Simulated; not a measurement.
# Charge state 0 of Cr_Al in AlN (P6_3mc), part 2 of 2

Aim: the structure, spin and electronic states of Cr_Al in AlN (P6_3mc) with charge 0. The model is a cell of 72 host atoms with 1 Al taken out and 1 Cr put in.

Plane-wave PAW DFT, r2SCAN; relaxation and single points of a defect supercell.

So far: The starting structure; Relaxing the atoms, r2SCAN.

## Step 3: Single point

Level of this step: plane-wave PAW DFT, r2SCAN; single point of a neutral defect supercell on the structure relaxed with r2SCAN; PAW set soft_1.

The relaxed structure is kept and the sampling changed to a 2×2×2 shifted mesh. This run also reports how far each state near the gap is spread, and the spin density at the nuclei.

The sampling is now a 2×2×2 shifted mesh.

Contents of q0_M3.point/input.yaml:

```yaml
crystal:
  checkpoint: "../q0_M3.relax.run"
  host: checkpoint
basis:
  ecutwfc: 500
  xc_grid: 2
hamiltonian:
  xc: r2scan
  pseudopotentials: { kind: paw, paw: { folder: soft_1 } }
kpoints:
  mp_grid: { grid: [2, 2, 2], shift: [0.5, 0.5, 0.5] }
magnetization:
  spin_polarized: true
  initial_magnetization: 3
  spin_locking: { lock_magnetization: hard }
scf:
  occupations: { method: fermi_dirac, width: 0.01 }
  max_iter: 80
output:
  forces: true
  eigenvalues: true
  charged_corrections:
    epsilon: [4.49, 4.49, 4.72]
    static_epsilon: [8.15, 8.15, 9.65]
    defect_position: [0.444444, 0.555556, 0.499602]
  eigenstates: { localisation: true }
  populations: true
  efg: {}
checkpoint:
  read: "../q0_M3.relax.run"
  write: "../q0_M3.point.run"
  compress: false
  write_wavefunctions: false
  write_every: 100000
```

On the command line:

```
dft run input.yaml --threads 4 --pin off --max-ram 15073MiB --backend cpu --events-out ev --progress --plain --runs-dir out
```

Numbers of over 12 decimals in the logs are rounded to 6 here.

What it wrote:

```text
[...]
crystal.checkpoint: the structure is that of <dir>, a `relax` run, at its step 6: its result, under r2scan at a charge of 0 e; 72 atoms read, 1 with a starting moment; crystal.structure_sha256 for this input is
[...]
Crystal: 72 atoms, lattice volume = 748.907 Å³
Basis set: ecut = 500 eV, 18913 PW (Γ), exchange–correlation on 144×144×150 points (8 copies of the dense FFT grid, shifted against one another)
Bands: 223, of which v1, the nominal top of the filled ones, is band 150 counted from 1 (149 counted from 0)
Symmetry: 1 space group operations
[...]
k-points: 4 of 8 (time reversal used)
[...]
Stability of the state it starts from, as read at its close in the collinear treatment: not read, because the mixer in use, unlike msr1, does not test its closes by its own steps (another_mixer); its run was given moments
Starting moments: Σ|m| = 3 μB on 1 of 72 sites; this step starts from the density that it was given
[...]
SCF iter   8: F=-36264.451000 eV  HF=-36264.451000 eV  |F-HF|=1.22e-8  |Δ(HF+E_count)|=   2.77e-7  Δρ=1.87e-6 (↑1.75e-6 ↓1.87e-6)  dr2=5.30e-8  dr2_τ=9.81e-10  dr2_m=1.34e-9  M=3.000 μB ∫|m|=3.265 μB  ethr=3.34e-11  ⟨swp⟩=5.2  Hψ=6577  notcnv=0
SCF 1 converged in 8 iterations: F = -36264.451000 eV  dr2 = 5.30e-8
[...]
this state was not tested for a lower state beside it, because the mixer in use, unlike msr1, does not test its closes by its own steps (another_mixer; see scf.mixing.algorithm and scf.lower_state_search)
SCF converged after 8 iterations
Magnetization: 3.0000 μB (151.0000 up, 148.0000 down)
Absolute magnetization: 3.2691 μB (∫|ρ↑−ρ↓|, with the PAW one-centre terms)
[...]
Per-site moments (μB) at R_I (Å): [(3.32798612501534e-5, 0.777391), (0.00271101, 0.764304), (0.000633101, 0.778269), [... 69 left out ...]
Free energy (F): -36264.451000 eV
[...]
Internal energy: -36264.451000 eV  (E = F + TS)
E sigma→0 (E₀):  -36264.451000 eV
Fermi energy:    9.855308 (↑ 9.855308, ↓ 9.092253) eV
[...]
--- Forces (eV/Å), atoms counted from 1 ---
  atom   1  Al     0.03051091    -0.01605298    -0.02378489
  atom   2  Al    -0.00304830     0.00657302    -0.00303013
  [... 8 atoms left out ...]
  atom  11  N      0.00495777    -0.01462887    -0.00616324
  [... 1 atom left out ...]
  atom  13  Al     0.03160039    -0.01403137    -0.02318584
  [... 19 atoms left out ...]
  atom  33  Al     0.02937448    -0.01860604    -0.01776159
  atom  34  Cr    -0.02292910     0.00820147    -0.00753324
  atom  35  N      0.05952534    -0.02916322     0.01661410
  atom  36  N     -0.04505031     0.02711174     0.03087969
  atom  37  Al     0.02470979    -0.01487795    -0.02636070
  [... 2 atoms left out ...]
  atom  40  N     -0.04073313     0.02192323     0.03664680
  [... 2 atoms left out ...]
  atom  43  N      0.01492105     0.00454406    -0.01136586
  [... 1 atom left out ...]
  atom  45  Al     0.02804652    -0.01966287    -0.02080487
  [... 27 atoms left out ...]
  max |Σ_I F_I| component: 4.84e-3 eV/Å
--- PAW observables at the nuclei: V_zz in 10²¹ V/m², potentials from the cell's mean, atoms counted from 1 ---
  [... 20 lines on atoms farther from the defect left out ...]
  atom  11  N  V_zz =    -1.374940   η = 0.5172   by run symmetry: allowed
            electrostatic potential = -516.781060 V   contact ρ = 1411.482222 e/Å³   contact ρ_s (e/Å³): all electrons +0.097711, valence +0.120046
  [... 2 lines on atoms farther from the defect left out ...]
  atom  13  Al V_zz =    +0.618866   η = 0.1035   by run symmetry: allowed
[...]
atom  33  Al V_zz =    +0.581413   η = 0.2997   by run symmetry: allowed
[...]
atom  34  Cr V_zz =    +7.892775   η = 0.7459   by run symmetry: allowed
[...]
atom  35  N  V_zz =    +1.304630   η = 0.4873   by run symmetry: allowed
[...]
atom  36  N  V_zz =    +0.590754   η = 0.1837   by run symmetry: allowed
[...]
atom  37  Al V_zz =    +0.625414   η = 0.0188   by run symmetry: allowed
[...]
atom  40  N  V_zz =    +1.461481   η = 0.2905   by run symmetry: allowed
[...]
atom  43  N  V_zz =    -1.373544   η = 0.5248   by run symmetry: allowed
[...]
atom  45  Al V_zz =    +0.621610   η = 0.1027   by run symmetry: allowed
[...]
--- Band table (eV; the first three rows and the last of 8) ---
[...]
[... further k-points left out ...]
--- Löwdin populations: 72 sites ---
  site symbol       q [e]    m [muB]
     0     Al      1.8636     0.0001
     1     Al      1.8770     0.0154
  [... 8 atoms left out ...]
    10      N      6.0417     0.0458
  [... 1 atom left out ...]
    12     Al      1.8803     0.0084
  [... 19 atoms left out ...]
    32     Al      1.8813     0.0058
    33     Cr     12.8377     2.7423
    34      N      5.9844    -0.0008
    35      N      6.0622    -0.0035
    36     Al      1.8766     0.0070
  [... 2 atoms left out ...]
    39      N      5.9829    -0.0099
  [... 2 atoms left out ...]
    42      N      6.0406     0.0449
  [... 1 atom left out ...]
    44     Al      1.8803     0.0084
  [... 27 atoms left out ...]
  spilling = 0.008204 (of n_electrons = 299.000000)
```

Wall time 3.3 min (4 threads of Arm Neoverse V1, shared host); peak memory 4.7 GiB; 13 min of CPU time.

In the SCF lines HF is the Harris–Foulkes energy and dr2 the Hartree energy of the density residual, in eV; the loop may stop once dr2 is under the threshold and the program's other checks hold. Hψ counts applications of the Hamiltonian.

Under r2SCAN at a 2×2×2 shifted mesh the largest force component on this structure is 0.06 eV/Å.

States next to the filling edge at the first k-point, on the run's own zero (eigenstates.tsv). The participation number counts the atoms that a state is spread over, of 72; bands count from 0.

```
spin  band  energy (eV)  occupation  participation  largest share on  share
down   142        6.441        1.00           43.0               N39   0.05
down   143        6.479        1.00           38.9               N51   0.07
down   144        6.620        1.00           44.9                N7   0.03
down   145        6.650        1.00           36.5               N36   0.07
down   146        6.684        1.00           37.9               N19   0.04
down   147        6.795        1.00           43.9               N51   0.04
down   148       11.384        0.00            2.6              Cr34   0.61
down   149       11.621        0.00            2.5              Cr34   0.63
down   150       11.817        0.00            1.9              Cr34   0.72
down   151       11.856        0.00            1.8              Cr34   0.74
down   152       12.066        0.00            2.9              Cr34   0.58
  up   145        6.622        1.00           38.5               N36   0.06
  up   146        6.671        1.00           38.0               N27   0.04
  up   147        6.772        1.00           43.3               N51   0.04
  up   148        7.976        1.00            2.2              Cr34   0.67
  up   149        8.168        1.00            2.2              Cr34   0.67
  up   150        9.248        1.00            2.7              Cr34   0.59
  up   151       10.288        0.00            2.5              Cr34   0.62
  up   152       10.514        0.00            2.5              Cr34   0.62
  up   153       13.031        0.00           67.2               Al1   0.02
  up   154       13.078        0.00           64.0              Al38   0.03
  up   155       13.165        0.00           68.6               N48   0.02
```

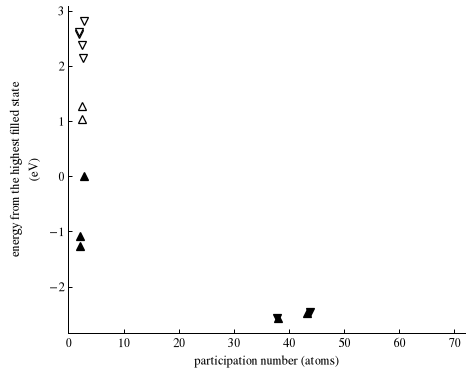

States next to the filling edge at the first k-point: energy against spread. Filled marks are occupied, open marks empty; triangles up and down are the spins.

Under r2SCAN at the first k-point of a 2×2×2 shifted mesh, the highest filled state is spin up, spread over 3 of 72 atoms, and the lowest empty one, 1.04 eV above it, is spin up, spread over 3 of 72 atoms.

Valence electrons by atom (Löwdin), nearest atoms first, with the excess over far atoms of the same element, which can also hold differences between inequivalent host sites (the log counts sites from 0):

```csv
atom,distance from the centre (Å),electrons,excess
Cr34,0.07,12.838,-
N40,1.92,5.983,-0.086
N35,1.94,5.984,-0.085
N11,1.99,6.042,-0.028
N43,1.99,6.041,-0.029
N36,3.04,6.062,-0.007
Al37,3.07,1.877,0.012
Al13,3.07,1.880,0.016
```

The largest moments in the atoms' spheres: Cr34 2.26, N11 0.02, N43 0.02, N51 0.01, N35 0.01, Al58 0.00 μB.

Isotropic hyperfine couplings from the contact spin densities (Fermi contact term with core polarisation, no dipolar part), the largest:

| atom | isotope | distance from the centre (Å) | contact spin density (e/Å³) | A (MHz) |
| --- | --- | --- | --- | --- |
| Cr34 | 53Cr | 0.07 | -1.39 | 17.4 |
| Al58 | 27Al | 3.11 | 0.175 | 10.1 |
| Al26 | 27Al | 3.11 | 0.174 | 10.0 |
| Al13 | 27Al | 3.07 | 0.123 | 7.1 |
| Al45 | 27Al | 3.07 | 0.123 | 7.1 |
| Al33 | 27Al | 3.08 | 0.103 | 6.0 |
| Al66 | 27Al | 3.13 | 0.0985 | 5.7 |
| Al2 | 27Al | 3.13 | 0.0964 | 5.5 |
| Al37 | 27Al | 3.07 | 0.0853 | 4.9 |
| Al41 | 27Al | 3.09 | 0.0779 | 4.5 |

From the caveats of place-levels on the r2SCAN run of this state at a 2×2×2 shifted mesh, each cut to its opening words:

- charge 0 (3 μB): flagged: stability check not made

## Step 4: Outcome

```json
{"charge": "0", "total moment": "3.00 μB, locked in the input", "energy gained in the first finished relaxation of this state as set up": "1.95 eV, from the randomly displaced start", "largest displacement from the ideal sites": "0.11 Å", "neighbours of Cr34": "N 1.95, N 1.96, N 1.96, N 1.98, N 2.98, Al 3.03, Al 3.03, Al 3.05 Å", "move of Cr34 off its site": "0.07 Å", "highest filled state at the first k-point": "spin up, spread over 3 of 72 atoms", "lowest empty state at the first k-point": "1.04 eV above it, spin up, spread over 3 of 72 atoms", "largest moment in an atom's sphere": "2.26 μB on Cr34", "largest contact hyperfine coupling": "17.4 MHz (53Cr, Cr34)"}
```

In words: At charge 0 the cell relaxes by 1.95 eV from its start (a figure that depends in part on that start) in its first finished relaxation; after the last one (r2SCAN) atoms stand up to 0.11 Å from the ideal sites; at the first k-point the highest filled state is spread over 3 of 72 atoms and the lowest empty one lies 1.04 eV above it. place-levels (r2SCAN) holds charge 0 at 3 μB (lowest) and 1 μB (0.73 eV over the lowest), and puts (+1/0) at 2.25 eV and (0/−1) at 3.34 eV above the valence top, with a gap of 4.88 eV. The energy fell by 1.948 eV from the randomly displaced start; against the sites as typed, N11 ends farthest off, by 0.11 Å, once the mean shift is taken out. What this leaves open: r2SCAN makes the gap too small and tends to spread out bound carriers.

[Logs are printed without paths, hosts, clocks, repeated set-up lines and the standing remarks that a program may print on its own settings, such as how far it seeks lower states.]

[Hosts, paths, dates, database ids (printed as entryN), source tags and the programs' standing remarks are cut or masked in the printed files.]

[A defect's name tells the site on which it was built; relaxed atoms can leave that site.]

[For some hosts the program warned that the k-mesh of the response run may be too coarse for force constants and the static dielectric constant; such warnings are not shown here.]
